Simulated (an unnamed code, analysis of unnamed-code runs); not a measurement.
**The vacancy V_O in YPO4 (I4_1/amd) at charge 0**

How does the lattice of YPO4 (I4_1/amd) respond to V_O at charge 0, and which states lie at the filling edge? The model is a cell of 24 host atoms with 1 O taken out.

Method: plane-wave PAW DFT, LDA; relaxation and single points of a defect supercell, in the unnamed code.

## (1) The structure

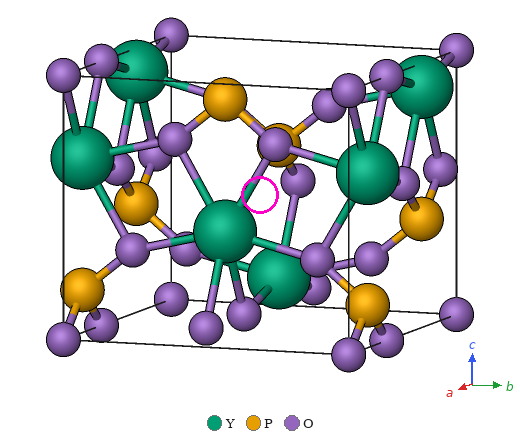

Start, viewed slightly off an axis; yttrium teal, phosphorus orange, oxygen purple. A ring marks the centre wherever it is empty. Bonds to atoms that aren't drawn are left out. Some periodic images of atoms are drawn too.

The cell holds 23 atoms: 4 Y, 4 P and 15 O. Cell: a = 6.812 Å, b = 6.812 Å, c = 5.961 Å, α = 90.0°, β = 90.0°, γ = 90.0°. It derives from YPO4 (space group I4_1/amd). Nearest the centre at fractional (0.176, 0.500, 0.589): P5 at 1.54 Å, Y2 at 2.27 Å, Y3 at 2.35 Å, O13 at 2.40 Å, O20 at 2.56 Å, O18 at 2.56 Å, O16 at 2.74 Å, O10 at 2.92 Å.

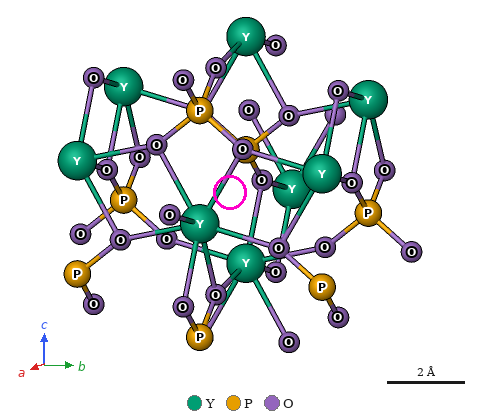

The atoms within 5 Å of the centre. A ring marks the centre wherever it is empty.

Screening for the image-charge correction: ε∞ = (3.21, 3.21, 3.63), ε0 = (8.66, 8.66, 9.87), from a response run on this crystal (DFPT, PBEsol) at that run's own cell.

The cell's shortest repeat is 6.0 Å.

## (2) Geometry, LDA

Each atom starts 0.03 Å or so off its site in a random direction: a symmetric start keeps its symmetry, and would miss off-centre moves and Jahn–Teller distortions. Forces are taken at the zone centre alone.

q0.relax_smeared/input.yaml reads:

```yaml
crystal:
  lattice:
    - [6.81200322, 0.0, 0.0]
    - [0.0, 6.81200322, 0.0]
    - [0.0, 0.0, 5.96132021]
  atoms:
    - { symbol: "Y", position: [0.0, 0.0, 0.0] }
    - { symbol: "Y", position: [0.5, 0.5, 0.5] }
    - { symbol: "Y", position: [0.0, 0.5, 0.25] }
    - { symbol: "Y", position: [0.5, 0.0, 0.75] }
    - { symbol: P, position: [0.0, 0.5, 0.75] }
    - { symbol: P, position: [0.5, 0.0, 0.25] }
    - { symbol: P, position: [0.0, 0.0, 0.5] }
    - { symbol: P, position: [0.5, 0.5, 0.0] }
    - { symbol: O, position: [0.0, 0.82377219, 0.33892027] }
    - { symbol: O, position: [0.5, 0.32377219, 0.83892027] }
    - { symbol: O, position: [0.17622781, 0.5, 0.58892027] }
    - { symbol: O, position: [0.67622781, 0.0, 0.08892027] }
    - { symbol: O, position: [0.32377219, 0.0, 0.08892027] }
    - { symbol: O, position: [0.82377219, 0.5, 0.58892027] }
    - { symbol: O, position: [0.0, 0.17622781, 0.33892027] }
    - { symbol: O, position: [0.5, 0.67622781, 0.83892027] }
    - { symbol: O, position: [0.32377219, 0.5, 0.16107973] }
    - { symbol: O, position: [0.82377219, 0.0, 0.66107973] }
    - { symbol: O, position: [0.0, 0.67622781, 0.91107973] }
    - { symbol: O, position: [0.5, 0.17622781, 0.41107973] }
    - { symbol: O, position: [0.0, 0.32377219, 0.91107973] }
    - { symbol: O, position: [0.5, 0.82377219, 0.41107973] }
    - { symbol: O, position: [0.17622781, 0.0, 0.66107973] }
    - { symbol: O, position: [0.67622781, 0.5, 0.16107973] }
  supercell: [1, 1, 1]
  defects: [{ vacancy: 10 }]
basis:
  ecutwfc: 420
  xc_grid: 2
hamiltonian:
  xc: lda
kpoints:
  mp_grid: { grid: [1, 1, 1] }
scf:
  occupations: { method: fermi_dirac, width: 0.01 }
  max_iter: 80
output:
  forces: true
  charged_corrections: { epsilon: [3.21, 3.21, 3.63], static_epsilon: [8.66, 8.66, 9.87] }
relax:
  f_tol: 0.01
  max_steps: 80
  random_displacement: { amplitude: 0.03, seed: 8 }
checkpoint:
  write: "../q0.relax_smeared.run"
  compress: false
  write_wavefunctions: true
  write_every: 100000
```

Launch:

```sh
dft run input.yaml --threads 4 --pin off --max-ram 7536MiB --backend cpu --events-out ev --progress --plain --runs-dir out
```

Numbers of over 12 decimals in the logs are rounded to 6 here.

The log of the run:

```text
[... repeated set-up lines and file paths are left out, and long positions are rounded to six places ...]
Engine: dft, x86_64-unknown-linux-gnu
Pseudopotentials: kind: paw
Pseudopotential: Y, paw, valence charge 11, recommended cutoff 420 eV (normal), Y.paw
Pseudopotential: P, paw, valence charge 5, recommended cutoff 420 eV (normal), P.paw
Pseudopotential: O, paw, valence charge 6, recommended cutoff 420 eV (normal), O.paw
Functional definition: SPW92
  exchange = slater_x
  correlation = pw_c
Crystal: 23 atoms, lattice volume = 276.625 Å³
Basis set: ecut = 420 eV, 5375 PW (Γ), exchange–correlation on 96×96×80 points (8 copies of the dense FFT grid, shifted against one another)
Bands: 100, of which v1, the nominal top of the filled ones, is band 77 counted from 1 (76 counted from 0)
Symmetry: 1 space group operations
k-points: 1
Non-local potential: Y, projectors of the file, l = 0: 3, l = 1: 2, l = 2: 2, l = 3: 1
Non-local potential: P, projectors of the file, l = 0: 2, l = 1: 2, l = 2: 2
Non-local potential: O, projectors of the file, l = 0: 2, l = 1: 2, l = 2: 1
PAW form: soft (Blöchl's): semilocal exchange-correlation on the pseudo side does not see the compensation charge
PAW frozen core: Y, regenerated for the run's functional, and the local potential with it (the file was generated under x = pbe(κ = 0.804, μ = 0.219515), c = pbe(β = 0.066725))
PAW frozen core: P, regenerated for the run's functional, and the local potential with it (the file was generated under x = pbe(κ = 0.804, μ = 0.219515), c = pbe(β = 0.066725))
PAW frozen core: O, regenerated for the run's functional, and the local potential with it (the file was generated under x = pbe(κ = 0.804, μ = 0.219515), c = pbe(β = 0.066725))
PAW one-centre angular grid: Y, 590 points (default); XC on 64 Gauss nodes
PAW one-centre angular grid: P, 110 points (default); XC on 64 Gauss nodes
PAW one-centre angular grid: O, 110 points (default); XC on 64 Gauss nodes
Initial density: superposition of atomic densities (neutral atoms: chi_scale 0, normalization atom), corrected by the library's trained network
Initial wavefunctions: pseudopotential atomic-orbital guess
Functional: x = slater, c = lda
SCF iter   1: F=—  HF=-26246.020425 eV  |F-HF|=—  |Δ(HF+E_count)|=         —  Δρ=1.48e-2  dr2=5.31e-1  ethr=1.77e-3  ⟨swp⟩=8.0  Hψ=490  notcnv=0  defer=6
preconditioner: auto → Resta (q_TF=auto, 2.475 Å⁻¹)  ε∞=3.7  [insulator: Δε(μ)=4.126 eV  Ē_g=16.301 eV  σ=0.010 eV  W_gap=1.00  n_scr=72 (ndim 8)  ℏωp=27.0 eV  f_vac=0.030  D(μ)=0.00/eV (n_scr^D=0)  ε∞_Penn≈3.7]
SCF iter   2: F=—  HF=-26245.884708 eV  |F-HF|=—  |Δ(HF+E_count)|=   1.36e-1  Δρ=4.61e-3  dr2=3.92e-2  ethr=3.44e-4  ⟨swp⟩=3.0  Hψ=172  notcnv=0  defer=17
SCF iter   3: F=—  HF=-26245.875624 eV  |F-HF|=—  |Δ(HF+E_count)|=   9.08e-3  Δρ=2.13e-3  dr2=1.21e-2  ethr=2.55e-5  ⟨swp⟩=3.0  Hψ=129  notcnv=0  defer=17
SCF iter   4: F=—  HF=-26245.872225 eV  |F-HF|=—  |Δ(HF+E_count)|=   3.40e-3  Δρ=4.35e-4  dr2=6.50e-4  ethr=7.86e-6  ⟨swp⟩=4.0  Hψ=138  notcnv=0  defer=17
SCF iter   5: F=—  HF=-26245.872120 eV  |F-HF|=—  |Δ(HF+E_count)|=   1.06e-4  Δρ=2.81e-4  dr2=1.74e-4  ethr=4.22e-7  ⟨swp⟩=2.0  Hψ=163  notcnv=0  defer=17
SCF iter   6: F=—  HF=-26245.872083 eV  |F-HF|=—  |Δ(HF+E_count)|=   3.63e-5  Δρ=5.89e-5  dr2=8.25e-6  ethr=1.13e-7  ⟨swp⟩=2.0  Hψ=141  notcnv=0  defer=17
SCF iter   7: F=-26245.872083 eV  HF=-26245.872083 eV  |F-HF|=7.54e-7  |Δ(HF+E_count)|=   5.36e-8  Δρ=2.34e-5  dr2=1.31e-6  ethr=1.62e-9  ⟨swp⟩=6.0  Hψ=335  notcnv=0
SCF 1 converged in 7 iterations: F = -26245.872083 eV  dr2 = 1.31e-6
  greatest PAW one-centre occupation: 0.993 electrons in one spin orbital (limit 2), on the Y atom at site 1 (counted from 0), in its partial waves of l = 0
relax step   1: F+E_penalty+E_count = -26245.87208251 eV  Δ(F+E_penalty+E_count) = +0.000e0 eV  max|allowed force component| = 4.999e0 eV/Å  Δτ_max = 0.0000 Å  (7 SCF iters, dr2 threshold 2.50e-6 eV, accepted)
[... the SCF cycles and remarks between the steps are left out from here to the last step ...]
relax step   2: F+E_penalty+E_count = -26246.48858437 eV  Δ(F+E_penalty+E_count) = -6.165e-1 eV  max|allowed force component| = 2.589e0 eV/Å  Δτ_max = 0.1902 Å  (6 SCF iters, dr2 threshold 1.00e-4 eV, accepted)
relax step   3: F+E_penalty+E_count = -26246.65935281 eV  Δ(F+E_penalty+E_count) = -1.708e-1 eV  max|allowed force component| = 7.062e-1 eV/Å  Δτ_max = 0.2000 Å  (7 SCF iters, dr2 threshold 1.00e-4 eV, accepted)
relax step   4: F+E_penalty+E_count = -26246.76031890 eV  Δ(F+E_penalty+E_count) = -1.010e-1 eV  max|allowed force component| = 5.255e-1 eV/Å  Δτ_max = 0.1020 Å  (6 SCF iters, dr2 threshold 3.71e-5 eV, accepted)
relax step   5: F+E_penalty+E_count = -26246.80642134 eV  Δ(F+E_penalty+E_count) = -4.610e-2 eV  max|allowed force component| = 1.642e-1 eV/Å  Δτ_max = 0.0723 Å  (5 SCF iters, dr2 threshold 2.05e-5 eV, accepted)
relax step   6: F+E_penalty+E_count = -26246.81400741 eV  Δ(F+E_penalty+E_count) = -7.586e-3 eV  max|allowed force component| = 4.060e-2 eV/Å  Δτ_max = 0.0348 Å  (6 SCF iters, dr2 threshold 2.63e-6 eV, accepted)
relax step   7: F+E_penalty+E_count = -26246.81480210 eV  Δ(F+E_penalty+E_count) = -7.947e-4 eV  max|allowed force component| = 2.913e-2 eV/Å  Δτ_max = 0.0156 Å  (7 SCF iters, dr2 threshold 1.03e-7 eV, accepted)
SCF iter   1: F=—  HF=-26246.814993 eV  |F-HF|=—  |Δ(HF+E_count)|=         —  Δρ=4.08e-4  dr2=2.19e-4  ethr=1.47e-6  ⟨swp⟩=5.0  Hψ=266  notcnv=0  defer=17
SCF iter   2: F=—  HF=-26246.814949 eV  |F-HF|=—  |Δ(HF+E_count)|=   4.43e-5  Δρ=2.17e-4  dr2=6.01e-5  ethr=1.42e-7  ⟨swp⟩=2.0  Hψ=141  notcnv=0  defer=17
SCF iter   3: F=—  HF=-26246.814932 eV  |F-HF|=—  |Δ(HF+E_count)|=   1.63e-5  Δρ=7.85e-5  dr2=1.32e-5  ethr=3.90e-8  ⟨swp⟩=2.0  Hψ=144  notcnv=0  defer=17
SCF iter   4: F=—  HF=-26246.814929 eV  |F-HF|=—  |Δ(HF+E_count)|=   3.27e-6  Δρ=1.33e-5  dr2=3.54e-7  ethr=8.56e-9  ⟨swp⟩=2.0  Hψ=140  notcnv=0  defer=17
SCF iter   5: F=-26246.814929 eV  HF=-26246.814929 eV  |F-HF|=2.50e-8  |Δ(HF+E_count)|=   2.27e-8  Δρ=4.67e-6  dr2=5.19e-8  ethr=6.49e-11  ⟨swp⟩=6.0  Hψ=352  notcnv=0
SCF 8 converged in 5 iterations: F = -26246.814929 eV  dr2 = 5.19e-8
relax step   8: F+E_penalty+E_count = -26246.81492893 eV  Δ(F+E_penalty+E_count) = -1.268e-4 eV  max|allowed force component| = 6.609e-3 eV/Å  Δτ_max = 0.0039 Å  (5 SCF iters, accepted)
NSCF: frozen V_eff on 1 k-points
the band table was solved once a step of the walk had ended and its energy, with any forces and stress, was formed, with the checks that follow a solve (494 applications of the Hamiltonian). They found nothing against the state; [...]
SCF converged after 5 iterations
Free energy (F): -26246.814929 eV
Harris-Foulkes:  -26246.814929 eV  (|F-HF|=2.50e-8)
Internal energy: -26246.814929 eV  (E = F + TS)
E sigma→0 (E₀):  -26246.814929 eV
Fermi energy:    9.956019 eV
--- Per-component energies (eV) ---
  E_band       = -591.129381
  E_kinetic    = 4194.645963
  E_local      = -8262.285907  (includes V_loc(G=0)·N_el)
  E_nonlocal   = 1093.432928
  E_hartree    = 2832.884780
  E_xc         = -2036.909502
  E_vxc        = -2459.747082  (∫ρ·V_xc dr)
  E_paw        = -15274.433543  (= ΣΔE_a)
  E_vpaw       = -822.985550  (= ΣTr[D̂ρ^β])
  E_aug_tail   = 0.038575  (compensation charges beyond the density's cutoff)
  E_ewald      = -8797.429794
  E_core_change = 3.241571  (= ΣΔE_core)
  E_smearing   = -0.000000  (= −TS)
  E_closure    = -0.000000  (closes the sum)
  Σ components = -26246.814929   (vs F -26246.814929, Δ=0.00e0)
--- Forces (eV/Å), atoms counted from 1 ---
  atom   1  Y     -0.00215170    -0.00036864    -0.00199606
  atom   2  Y      0.00103081    -0.00260033    -0.00628861
  atom   3  Y     -0.00661377     0.00036768     0.00390323
  atom   4  Y      0.00032771     0.00002625     0.00179773
  atom   5  P     -0.00635830     0.00070365    -0.00105349
  atom   6  P     -0.00013704    -0.00005978     0.00020034
  atom   7  P      0.00024757     0.00057864    -0.00041237
  atom   8  P      0.00445446     0.00027294    -0.00104940
  atom   9  O      0.00007270    -0.00209046    -0.00042958
  atom  10  O      0.00087312     0.00046335    -0.00068341
  atom  11  O     -0.00051752    -0.00037483    -0.00027944
  atom  12  O      0.00115817    -0.00027560    -0.00040271
  atom  13  O      0.00061731     0.00187274     0.00572738
  atom  14  O      0.00056097    -0.00003279    -0.00020050
  atom  15  O      0.00055242    -0.00047545     0.00025553
  atom  16  O     -0.00296858     0.00011824    -0.00318215
  atom  17  O      0.00077659     0.00034972     0.00127328
  atom  18  O      0.00225870     0.00160785     0.00081370
  atom  19  O     -0.00019080     0.00019474    -0.00101777
  atom  20  O      0.00300615    -0.00024500     0.00014373
  atom  21  O     -0.00022289    -0.00018145    -0.00083862
  atom  22  O      0.00052122     0.00036553     0.00184045
  atom  23  O      0.00259406    -0.00023249     0.00178718
  max |Σ_I F_I| component: 1.09e-4 eV/Å
--- Band table (eV) ---
  k-point 0: bands = ["-33.2110", "-33.0887", "-32.9270", "-32.7708", [... 92 left out ...] "14.9014", "15.1352", "15.4702", "15.5191"]
--- Relaxed structure (8 steps of the walk, 8 accepted, 0 SCFs on fresh bases) ---
  F+E_penalty+E_count = -26246.81492893 eV   max|allowed force component| = 6.609e-3 eV/Å
  atoms:
    - { symbol: Y, position: [-0.000753, -0.000286, -0.001841] }
    - { symbol: Y, position: [0.509804, 0.499891, 0.516773] }
    - { symbol: Y, position: [-0.004795, 0.499710, 0.239585] }
    - { symbol: Y, position: [0.498619, -0.000127, 0.753626] }
    - { symbol: P, position: [0.023538, 0.499697, 0.729782] }
    - { symbol: P, position: [0.499020, -0.000124, 0.254742] }
    - { symbol: P, position: [-0.000794, -0.000270, 0.498373] }
    - { symbol: P, position: [0.491342, 0.499865, 0.008933] }
    - { symbol: O, position: [0.000461, 0.820707, 0.342712] }
    - { symbol: O, position: [0.488194, 0.322547, 0.848800] }
    - { symbol: O, position: [0.677704, -0.000112, 0.097881] }
    - { symbol: O, position: [0.320866, -0.000125, 0.098343] }
    - { symbol: O, position: [0.827483, 0.499694, 0.581039] }
    - { symbol: O, position: [0.000450, 0.178775, 0.342745] }
    - { symbol: O, position: [0.488202, 0.677189, 0.848802] }
    - { symbol: O, position: [0.317558, 0.499853, 0.171084] }
    - { symbol: O, position: [0.820055, -0.000289, 0.654589] }
    - { symbol: O, position: [0.006235, 0.676734, 0.898637] }
    - { symbol: O, position: [0.498988, 0.179243, 0.411030] }
    - { symbol: O, position: [0.006201, 0.322683, 0.898676] }
    - { symbol: O, position: [0.499001, 0.820494, 0.411001] }
    - { symbol: O, position: [0.178800, -0.000275, 0.653549] }
    - { symbol: O, position: [0.672910, 0.499878, 0.157382] }
```

Run time: 3.3 s. Hardware: 4 threads of Intel Xeon 6975P-C (Granite Rapids), shared host; peak memory 0.47 GiB; 10 s of CPU time.

The steps of the relaxation:

| step | energy less that of the first step (eV) | largest force component (eV/Å) |
| --- | --- | --- |
| 1 | 0.0000 | 4.9993 |
| 2 | -0.6165 | 2.5891 |
| 3 | -0.7873 | 0.7062 |
| 4 | -0.8882 | 0.5255 |
| 5 | -0.9343 | 0.1642 |
| 6 | -0.9419 | 0.0406 |
| 7 | -0.9427 | 0.0291 |
| 8 | -0.9428 | 0.0066 |

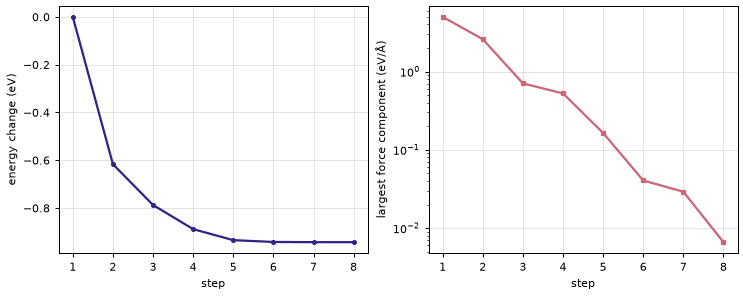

Energy and largest force along the relaxation.

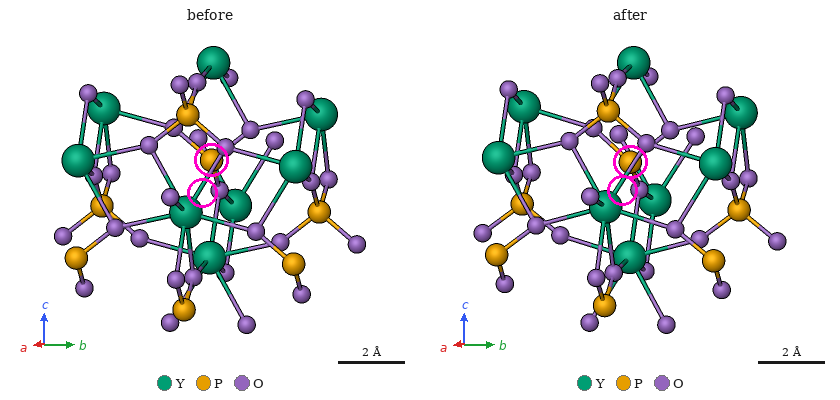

Before and after: the atoms that start within 5 Å of the centre. P5, which moves most, is ringed if it is among them. A ring with no atom in it marks the empty centre.

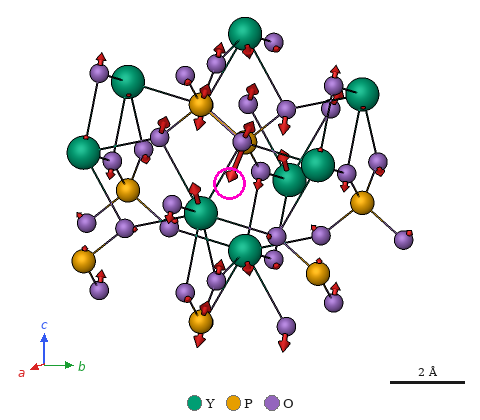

Displacements in the relaxation from the typed sites near the centre, exaggerated, the mean shift taken out; the longest in the cell stands for 0.20 Å. A ring marks the centre wherever it is empty.

The atoms that moved most (Å, from the sites as typed, ahead of the random displacement, the mean shift of all atoms taken out):

| atom | dx | dy | dz | length |
| --- | --- | --- | --- | --- |
| P5 | 0.162 | -0.001 | -0.122 | 0.203 |
| Y2 | 0.068 | 0.001 | 0.099 | 0.120 |
| O15 | -0.079 | 0.008 | 0.058 | 0.098 |
| O10 | -0.079 | -0.007 | 0.058 | 0.098 |
| O18 | 0.044 | 0.005 | -0.076 | 0.087 |
| O20 | 0.044 | -0.006 | -0.075 | 0.087 |
| P8 | -0.058 | 0.000 | 0.052 | 0.078 |
| O16 | -0.041 | 0.000 | 0.058 | 0.071 |

Final coordinates:

```xyz
23
Lattice="6.8120 0.0000 0.0000 0.0000 6.8120 0.0000 0.0000 0.0000 5.9613" Properties=species:S:1:pos:R:3 pbc="T T T"
Y    -0.0051   -0.0020   -0.0110
Y     3.4728    3.4053    3.0807
Y    -0.0327    3.4040    1.4282
Y     3.3966   -0.0009    4.4926
P     0.1603    3.4039    4.3505
P     3.3993   -0.0008    1.5186
P    -0.0054   -0.0018    2.9710
P     3.3470    3.4051    0.0533
O     0.0031    5.5907    2.0430
O     3.3256    2.1972    5.0600
O     4.6165   -0.0008    0.5835
O     2.1857   -0.0009    0.5863
O     5.6368    3.4039    3.4638
O     0.0031    1.2178    2.0432
O     3.3256    4.6130    5.0600
O     2.1632    3.4050    1.0199
O     5.5862   -0.0020    3.9022
O     0.0425    4.6099    5.3571
O     3.3991    1.2210    2.4503
O     0.0422    2.1981    5.3573
O     3.3992    5.5892    2.4501
O     1.2180   -0.0019    3.8960
O     4.5839    3.4052    0.9382
```

The largest force component ends at 0.0066 eV/Å, within the tolerance of 0.01 eV/Å. The energy fell by 0.94 eV, counted from the randomly displaced start.

Neighbours of the ideal centre at the end:

| atom | distance (Å) |
| --- | --- |
| P5 | 1.337 |
| Y2 | 2.313 |
| O13 | 2.376 |
| Y3 | 2.420 |
| O18 | 2.490 |
| O20 | 2.492 |
| O16 | 2.670 |
| O9 | 2.891 |
| O15 | 2.894 |
| O14 | 2.894 |
| O10 | 2.894 |

[end of part 1 of 2]

[Logs are printed without paths, hosts, clocks, repeated set-up lines and the standing remarks that a program may print on its own settings, such as how far it seeks lower states.]

[Hosts, paths, dates, database ids (printed as entryN), source tags and the programs' standing remarks are cut or masked in the printed files.]

[A defect's name tells the site on which it was built; relaxed atoms can leave that site.]

[For some hosts the program warned that the k-mesh of the response run may be too coarse for force constants and the static dielectric constant; such warnings are not shown here.]
